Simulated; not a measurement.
Geometry relaxation, with input and output: Co₃Si (part 1 of 2)

System: Co₃Si (8 atoms in the cell).
Method: DFT PBEsol, scalar-relativistic, plane waves, PAW, no spin polarisation.

The structure derives from a Materials Project entry. It belongs to a series of runs on one base structure; here: all Co atoms moved 0.8 A in one direction; relaxed back. Figures and captions count atoms from 1; the log counts them from 0 in places.

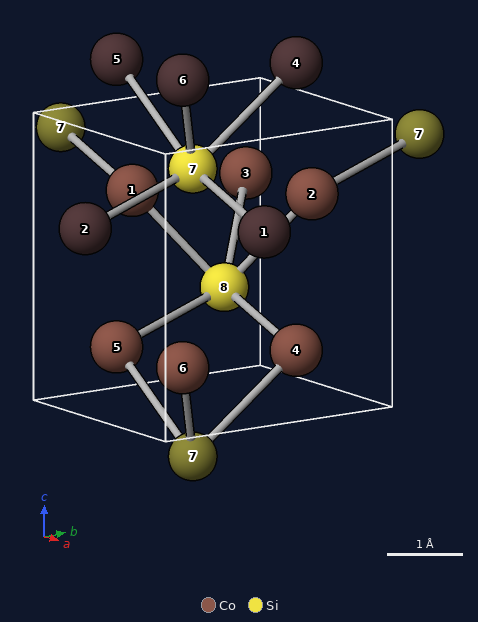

The input geometry (ball-and-stick view of the cell of the calculation, seen slightly off an axis; neighbours outside the cell are drawn fainter; atoms are numbered from 1 in the order of the input). An atom can appear more than once, as a periodic image.

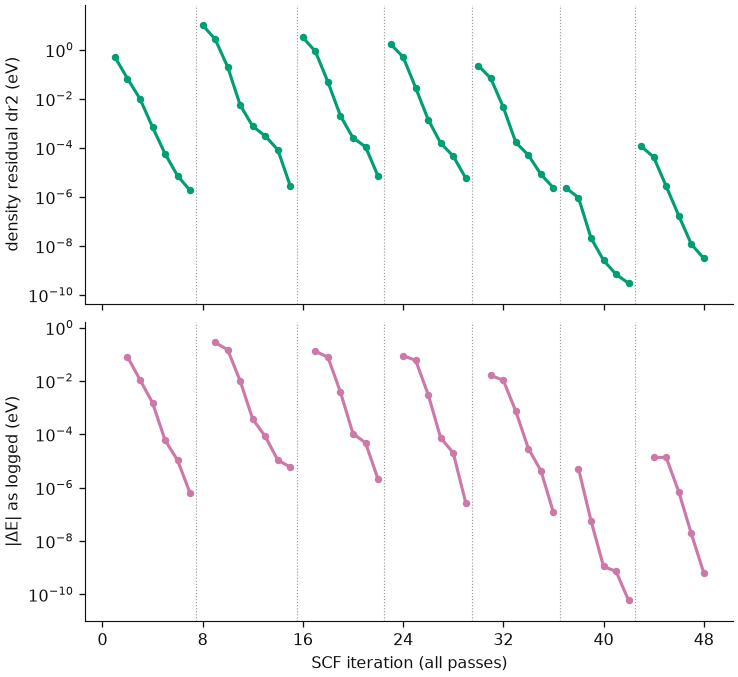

Convergence of the self-consistent field: density residual dr2 and size of the energy change against the SCF iteration. The dotted lines part the SCF passes of the relaxation: geometry steps, rejected trials and re-solves on a re-selected basis. The 7 passes take 6 to 8 iterations each, 48 in all.

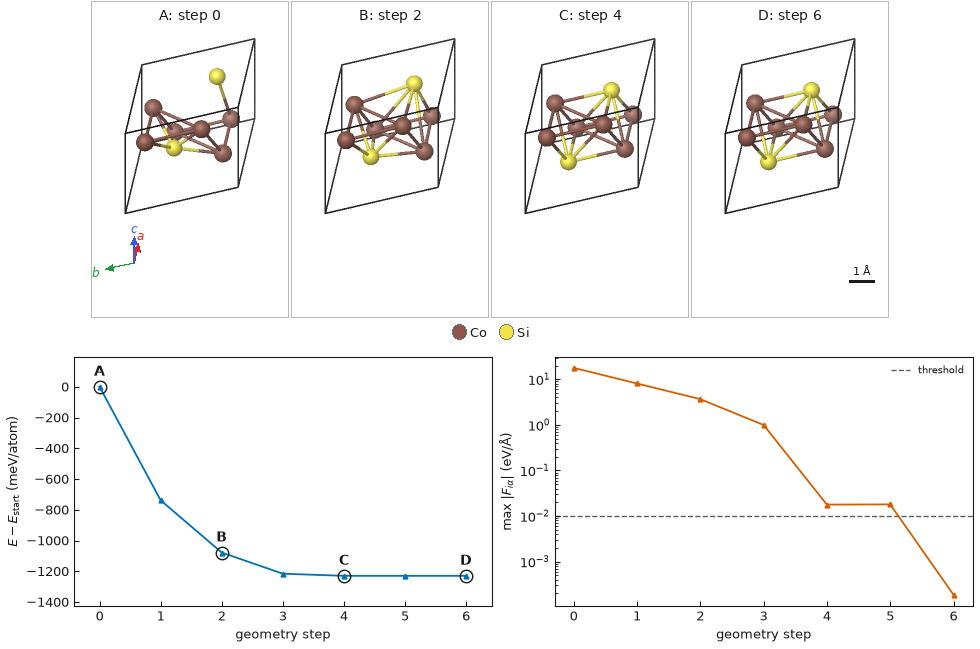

Frames of the relaxation (ball-and-stick view of the cell of the calculation, seen at an oblique angle) above the curves, on which the letters mark them (the first geometry is step 0 here and step 1 in the log).

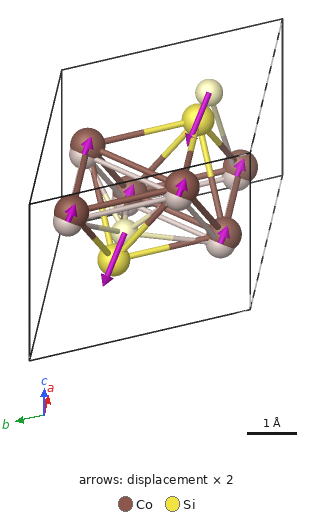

Start (faint) and end (solid) with the displacements as pink arrows, magnified 2 times (ball-and-stick view of the cell of the calculation, seen at an oblique angle). The largest moves, 0.60 Å, are those of Si7 and Si8. By element the largest moves are Si 0.60 Å, Co 0.20 Å. The cell stays as it was. Among the contacts that change: Co3–Si8 3.210 → 2.410 Å, Co6–Si7 1.611 → 2.410 Å, Co4–Si7 3.102 → 2.410 Å, Co1–Si8 1.809 → 2.410 Å. New bonds form: Co3–Si8 (3.21 → 2.41 Å), Co4–Si7 (3.10 → 2.41 Å), Co5–Si7 (3.10 → 2.41 Å). The space group (tolerance 0.01 Å) goes from Cm (No. 8) to P6_3/mmc (No. 194). After 6 geometry steps the energy has fallen by 1230 meV per atom. The largest force component goes from 18 to 0.00019 eV/Å. (Atoms are counted from 1 in the order of the input.)

The input that produced these results follows, with the program's output.

## Input
```yaml
crystal:
  lattice:
    - [4.8891302239, 0.0, 0.0]
    - [-2.4445651119, 4.2341109763, 0.0]
    - [0.0, 0.0, 3.9040737741]
  atoms:
    - { symbol: Co, position: [0.1522492069, 0.3474242771, 0.7093593927] }
    - { symbol: Co, position: [0.6529924991, 0.8481675693, 0.7093593927] }
    - { symbol: Co, position: [0.1522492069, 0.8481675693, 0.7093593927] }
    - { symbol: Co, position: [0.8194114017, 0.6817486667, 0.2093593927] }
    - { symbol: Co, position: [0.3186681095, 0.1810053745, 0.2093593927] }
    - { symbol: Co, position: [0.8194114017, 0.1810053745, 0.2093593927] }
    - { symbol: Si, position: [0.7091757538, 0.2895739177, 0.871921822] }
    - { symbol: Si, position: [0.3758424205, 0.6229072511, 0.371921822] }
basis:
  ecutwfc: 420
kpoints:
  mp_grid: { grid: [12, 12, 10] }
hamiltonian:
  xc: pbesol
scf:
  occupations: { method: gaussian, width: 0.15 }
output:
  forces: true
  stress: true
  eigenvalues: true
relax:
  adjacent_minimum: "off"
  f_tol: 0.01
  max_steps: 80
```

Launch command:
```bash
dft run input.yaml --threads 2 --pin off --max-ram 5120MiB --backend cpu --events-out ev --progress --plain --runs-dir out
```

## What the program printed
```
Warning: output.stress: scf.convergence.dr2_threshold = 1e-7 eV (the SCF's general default) is looser than the 8e-10 eV advised for a printed stress (1e-10 eV for each atom of the cell: 8). What an SCF threshold leaves in a stress goes as its square root, and in the free energy as the threshold itself, and one threshold admits the most on a small cell: of the crystals measured, under no hybrid functional and no lock of the moments, on runs that ended without the residual-converged pass, on stresses that held no estimate of that error, the worst erred by over 100 MPa in a component at 1e-7 eV an atom and by under 5 at 1e-10. Every solve of this run answers to scf.convergence.dr2_threshold, and the tensor of one is reported: a single SCF on the reported geometry and on this run's grids (its basis.xc_grid and basis.ecutrho_ratio typed), with scf.convergence.dr2_threshold at 8e-10 eV or tighter, prints it and tightens no other solve. Else set scf.convergence.dr2_threshold to 8e-10 eV or tighter. The threshold is an SCF's pass mark: one that does not reach it within its budget of iterations ends unconverged, or closes short of it on a stop that the run arms, and scf.convergence.dr2_threshold's page says what that costs each kind of run
Engine: dft, x86_64-unknown-linux-gnu
Pseudopotentials: kind: paw
Pseudopotential: Co, paw, valence charge 17, recommended cutoff 420 eV (normal), Co.paw
Pseudopotential: Si, paw, valence charge 4, recommended cutoff 420 eV (normal), Si.paw
Functional definition: PBEsol
  exchange = pbesol_x
  correlation = pbesol_c
Crystal: 8 atoms, lattice volume = 80.819 Å³
Basis set: ecut = 420 eV, 1603 PW (Γ), exchange–correlation on 72×72×54 points (8 copies of the dense FFT grid, shifted against one another)
Bands: 66, of which v1, the nominal top of the filled ones, is band 55 counted from 1 (54 counted from 0)
Symmetry: 1 space group operations
Space group: P1 (ITA 1), of the structure as read, at distance tolerance 4.3e-5 Å
k-points: 724 of 1440 (time reversal used)
Non-local potential: Co, projectors of the file, l = 0: 3, l = 1: 2, l = 2: 3, l = 3: 1
Non-local potential: Si, projectors of the file, l = 0: 2, l = 1: 2, l = 2: 2
PAW form: soft (Blöchl's): semilocal exchange-correlation on the pseudo side does not see the compensation charge
PAW frozen core: Co, regenerated for the run's functional, and the local potential with it (the file was generated under x = pbe(κ = 0.804, μ = 0.2195149727645171), c = pbe(β = 0.06672455060314922))
PAW frozen core: Si, regenerated for the run's functional, and the local potential with it (the file was generated under x = pbe(κ = 0.804, μ = 0.2195149727645171), c = pbe(β = 0.06672455060314922))
PAW one-centre angular grid: Co, 590 points (default); XC on 64 Gauss nodes
PAW one-centre angular grid: Si, 110 points (default); XC on 64 Gauss nodes
Initial density: superposition of atomic densities (neutral atoms: chi_scale 0, normalization atom), corrected by the library's trained network
Initial wavefunctions: pseudopotential atomic-orbital guess
Functional: x = pbesol(κ = 0.804, μ = 0.12345679012345678), c = pbesol(β = 0.046)
SCF iter   1: F=—  HF=-31794.045266 eV  |F-HF|=—  |Δ(HF+E_count)|=         —  Δρ=3.16e-2  dr2=5.01e-1  ethr=1.77e-3  ⟨swp⟩=5.1  Hψ=170607  notcnv=0
preconditioner: auto → Kerker (q_TF=auto, 2.872 Å⁻¹)  [metal: Δε(μ)=0.001 eV  Ē_g=6.050 eV  σ=0.150 eV  W_gap=0.00  n_scr=26 (ndim 8)  ℏωp=32.5 eV  f_vac=0.000  D(μ)=9.76/eV (n_scr^D=136)]
SCF iter   2: F=—  HF=-31793.965652 eV  |F-HF|=—  |Δ(HF+E_count)|=   7.96e-2  Δρ=9.31e-3  dr2=6.68e-2  ethr=4.56e-4  ⟨swp⟩=2.3  Hψ=65011  notcnv=0  defer=2217
SCF iter   3: F=—  HF=-31793.954698 eV  |F-HF|=—  |Δ(HF+E_count)|=   1.10e-2  Δρ=2.80e-3  dr2=9.95e-3  ethr=6.07e-5  ⟨swp⟩=1.0  Hψ=45567  notcnv=0  defer=2217
SCF iter   4: F=—  HF=-31793.953185 eV  |F-HF|=—  |Δ(HF+E_count)|=   1.51e-3  Δρ=9.75e-4  dr2=6.95e-4  ethr=9.04e-6  ⟨swp⟩=2.0  Hψ=59958  notcnv=0  defer=2217
SCF iter   5: F=—  HF=-31793.953125 eV  |F-HF|=—  |Δ(HF+E_count)|=   5.96e-5  Δρ=3.30e-4  dr2=5.71e-5  ethr=6.32e-7  ⟨swp⟩=2.0  Hψ=65818  notcnv=0  defer=2217
SCF iter   6: F=—  HF=-31793.953115 eV  |F-HF|=—  |Δ(HF+E_count)|=   1.05e-5  Δρ=1.20e-4  dr2=7.13e-6  ethr=5.19e-8  ⟨swp⟩=2.1  Hψ=67251  notcnv=0  defer=2217
SCF iter   7: F=-31793.953114 eV  HF=-31793.953115 eV  |F-HF|=1.67e-6  |Δ(HF+E_count)|=   6.15e-7  Δρ=6.13e-5  dr2=1.82e-6  ethr=2.27e-9  ⟨swp⟩=9.1  Hψ=212390  notcnv=0
SCF 1 converged in 7 iterations: F = -31793.953114 eV  dr2 = 1.82e-6
  greatest PAW one-centre occupation: 1.004 electrons in one spin orbital (limit 2), on the Co atom at site 5 (counted from 0), in its partial waves of l = 1
relax step   1: F+E_penalty+E_count = -31793.95311360 eV  Δ(F+E_penalty+E_count) = +0.000e0 eV  max|allowed force component| = 1.788e1 eV/Å  Δτ_max = 0.0000 Å  (7 SCF iters, dr2 threshold 2.50e-6 eV, accepted)
Initial density: handed on by an earlier stage of this run
Initial wavefunctions: those handed on with the density
SCF iter   1: F=—  HF=-31800.293585 eV  |F-HF|=—  |Δ(HF+E_count)|=         —  Δρ=1.14e-1  dr2=1.00e1  ethr=3.10e-3  ⟨swp⟩=4.4  Hψ=151904  notcnv=0  defer=1011
preconditioner: auto → Kerker (q_TF=auto, 2.872 Å⁻¹)  [metal: Δε(μ)=0.002 eV  Ē_g=5.919 eV  σ=0.150 eV  W_gap=0.01  n_scr=26 (ndim 8)  ℏωp=32.5 eV  f_vac=0.001  D(μ)=9.89/eV (n_scr^D=136)]
SCF iter   2: F=—  HF=-31800.018534 eV  |F-HF|=—  |Δ(HF+E_count)|=   2.75e-1  Δρ=5.50e-2  dr2=2.70e0  ethr=3.10e-3  ⟨swp⟩=2.0  Hψ=59420  notcnv=0  defer=2265
SCF iter   3: F=—  HF=-31799.872418 eV  |F-HF|=—  |Δ(HF+E_count)|=   1.46e-1  Δρ=1.35e-2  dr2=1.97e-1  ethr=2.46e-3  ⟨swp⟩=2.0  Hψ=49186  notcnv=0  defer=2265
SCF iter   4: F=—  HF=-31799.862595 eV  |F-HF|=—  |Δ(HF+E_count)|=   9.82e-3  Δρ=2.96e-3  dr2=5.46e-3  ethr=1.79e-4  ⟨swp⟩=1.0  Hψ=45519  notcnv=0  defer=2265
SCF iter   5: F=—  HF=-31799.862959 eV  |F-HF|=—  |Δ(HF+E_count)|=   3.64e-4  Δρ=1.35e-3  dr2=7.50e-4  ethr=4.96e-6  ⟨swp⟩=2.1  Hψ=81171  notcnv=0  defer=2265
SCF iter   6: F=—  HF=-31799.862877 eV  |F-HF|=—  |Δ(HF+E_count)|=   8.21e-5  Δρ=5.99e-4  dr2=3.01e-4  ethr=6.82e-7  ⟨swp⟩=2.3  Hψ=69485  notcnv=0  defer=2265
SCF iter   7: F=—  HF=-31799.862866 eV  |F-HF|=—  |Δ(HF+E_count)|=   1.07e-5  Δρ=3.14e-4  dr2=8.28e-5  ethr=9.09e-8  ⟨swp⟩=8.6  Hψ=203538  notcnv=0
SCF iter   8: F=-31799.862858 eV  HF=-31799.862861 eV  |F-HF|=2.40e-6  |Δ(HF+E_count)|=   5.80e-6  Δρ=7.14e-5  dr2=2.71e-6  ethr=7.53e-8  ⟨swp⟩=5.8  Hψ=166742  notcnv=0
SCF 2 converged in 8 iterations: F = -31799.862858 eV  dr2 = 2.71e-6
  greatest PAW one-centre occupation: 1.001 electrons in one spin orbital (limit 2), on the Co atom at site 5 (counted from 0), in its partial waves of l = 1
relax step   2: F+E_penalty+E_count = -31799.86285814 eV  Δ(F+E_penalty+E_count) = -5.910e0 eV  max|allowed force component| = 8.109e0 eV/Å  Δτ_max = 0.1791 Å  (8 SCF iters, dr2 threshold 1.00e-4 eV, accepted)
iter 1 solved again at ethr=2.88e-3 eV; its pass at ethr=3.10e-3 eV (dr2=3.16e0 eV) is discarded
SCF iter   1: F=—  HF=-31802.789928 eV  |F-HF|=—  |Δ(HF+E_count)|=         —  Δρ=6.11e-2  dr2=3.16e0  ethr=2.88e-3  ⟨swp⟩=1.0  Hψ=194587  notcnv=0  defer=1091
preconditioner: auto → Kerker (q_TF=auto, 2.872 Å⁻¹)  [metal: Δε(μ)=0.000 eV  Ē_g=5.835 eV  σ=0.150 eV  W_gap=0.00  n_scr=26 (ndim 8)  ℏωp=32.5 eV  f_vac=0.001  D(μ)=8.56/eV (n_scr^D=130)]
SCF iter   2: F=—  HF=-31802.661071 eV  |F-HF|=—  |Δ(HF+E_count)|=   1.29e-1  Δρ=2.86e-2  dr2=8.54e-1  ethr=2.87e-3  ⟨swp⟩=2.0  Hψ=49806  notcnv=0  defer=1093
SCF iter   3: F=—  HF=-31802.583770 eV  |F-HF|=—  |Δ(HF+E_count)|=   7.73e-2  Δρ=6.02e-3  dr2=4.82e-2  ethr=7.76e-4  ⟨swp⟩=1.1  Hψ=45682  notcnv=0  defer=1453
SCF iter   4: F=—  HF=-31802.579979 eV  |F-HF|=—  |Δ(HF+E_count)|=   3.79e-3  Δρ=2.19e-3  dr2=2.01e-3  ethr=4.38e-5  ⟨swp⟩=2.2  Hψ=57855  notcnv=0  defer=1597
SCF iter   5: F=—  HF=-31802.579875 eV  |F-HF|=—  |Δ(HF+E_count)|=   1.05e-4  Δρ=8.11e-4  dr2=2.54e-4  ethr=1.83e-6  ⟨swp⟩=2.6  Hψ=87133  notcnv=0  defer=1730
SCF iter   6: F=—  HF=-31802.579827 eV  |F-HF|=—  |Δ(HF+E_count)|=   4.75e-5  Δρ=3.74e-4  dr2=1.10e-4  ethr=2.31e-7  ⟨swp⟩=2.0  Hψ=62404  notcnv=0  defer=1757
SCF iter   7: F=-31802.579819 eV  HF=-31802.579825 eV  |F-HF|=6.07e-6  |Δ(HF+E_count)|=   2.07e-6  Δρ=9.12e-5  dr2=6.99e-6  ethr=9.09e-8  ⟨swp⟩=8.3  Hψ=184011  notcnv=0
SCF 3 converged in 7 iterations: F = -31802.579819 eV  dr2 = 6.99e-6
relax step   3: F+E_penalty+E_count = -31802.57981904 eV  Δ(F+E_penalty+E_count) = -2.717e0 eV  max|allowed force component| = 3.672e0 eV/Å  Δτ_max = 0.1951 Å  (7 SCF iters, dr2 threshold 1.00e-4 eV, accepted)
iter 1 solved again at ethr=1.55e-3 eV; its pass at ethr=3.10e-3 eV (dr2=1.70e0 eV) is discarded
SCF iter   1: F=—  HF=-31803.830424 eV  |F-HF|=—  |Δ(HF+E_count)|=         —  Δρ=4.40e-2  dr2=1.70e0  ethr=1.55e-3  ⟨swp⟩=1.0  Hψ=182410  notcnv=0  defer=1539
preconditioner: auto → Kerker (q_TF=auto, 2.872 Å⁻¹)  [metal: Δε(μ)=0.001 eV  Ē_g=5.811 eV  σ=0.150 eV  W_gap=0.00  n_scr=26 (ndim 8)  ℏωp=32.5 eV  f_vac=0.001  D(μ)=8.93/eV (n_scr^D=136)]
SCF iter   2: F=—  HF=-31803.742727 eV  |F-HF|=—  |Δ(HF+E_count)|=   8.77e-2  Δρ=2.15e-2  dr2=5.08e-1  ethr=1.55e-3  ⟨swp⟩=1.2  Hψ=45897  notcnv=0  defer=1539
SCF iter   3: F=—  HF=-31803.683754 eV  |F-HF|=—  |Δ(HF+E_count)|=   5.90e-2  Δρ=4.66e-3  dr2=2.84e-2  ethr=4.62e-4  ⟨swp⟩=1.2  Hψ=45966  notcnv=0  defer=1539
SCF iter   4: F=—  HF=-31803.680679 eV  |F-HF|=—  |Δ(HF+E_count)|=   3.07e-3  Δρ=1.78e-3  dr2=1.41e-3  ethr=2.58e-5  ⟨swp⟩=2.0  Hψ=53352  notcnv=0  defer=1617
SCF iter   5: F=—  HF=-31803.680607 eV  |F-HF|=—  |Δ(HF+E_count)|=   7.27e-5  Δρ=5.94e-4  dr2=1.54e-4  ethr=1.28e-6  ⟨swp⟩=2.8  Hψ=86476  notcnv=0  defer=1669
SCF iter   6: F=—  HF=-31803.680587 eV  |F-HF|=—  |Δ(HF+E_count)|=   2.01e-5  Δρ=2.51e-4  dr2=4.59e-5  ethr=9.09e-8  ⟨swp⟩=8.3  Hψ=213857  notcnv=0
SCF iter   7: F=-31803.680582 eV  HF=-31803.680586 eV  |F-HF|=4.85e-6  |Δ(HF+E_count)|=   2.69e-7  Δρ=8.40e-5  dr2=5.77e-6  ethr=4.17e-8  ⟨swp⟩=4.1  Hψ=153150  notcnv=0
SCF 4 converged in 7 iterations: F = -31803.680582 eV  dr2 = 5.77e-6
  greatest PAW one-centre occupation: 1.000 electrons in one spin orbital (limit 2), on the Co atom at site 5 (counted from 0), in its partial waves of l = 1
relax step   4: F+E_penalty+E_count = -31803.68058155 eV  Δ(F+E_penalty+E_count) = -1.101e0 eV  max|allowed force component| = 9.973e-1 eV/Å  Δτ_max = 0.2000 Å  (7 SCF iters, dr2 threshold 1.00e-4 eV, accepted)
```

Time and hardware: the PBEsol relaxation behind this (8 atoms in its input) took 7.1 min of wall time on 2 threads of AMD EPYC 9R45 (Zen 5), with a peak memory of 2.7 GiB. The host was shared, and the program was a development build.
